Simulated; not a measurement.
# The crystal structure of CO₂

CO₂, cubic, space group Pa3̄ (No. 205), with a = 5.578 Å. Cell and atoms were relaxed with r²SCAN.

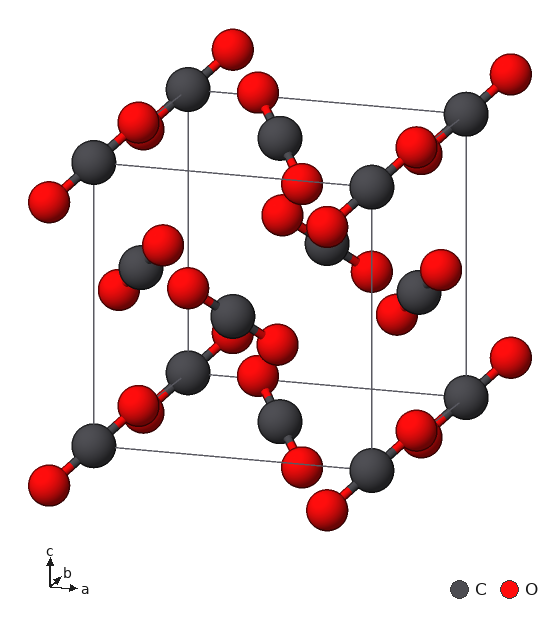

The frame is the conventional cell. Atoms beyond the cell are drawn where they complete the neighbours of those inside.

**By how many O atoms is C surrounded, and in which shape?** Two O, in a straight line, 1.16 Å away.

**And seen from O: to which atoms is it bound?** To one C.

**Which formula do these two numbers give?** Each C has 2 bonds to O and each O has 1 to C, so there are 2/1 = 2 O for each C: CO₂.

The structure is taken as given: this run doesn't tell whether it is the form that the compound takes at room conditions.

Run time: 10 s on 4 threads of Arm Neoverse V1, shared host (cell relaxation, r2SCAN, CO2, 12 atoms, k-mesh 5×5×5, cutoff 500 eV).
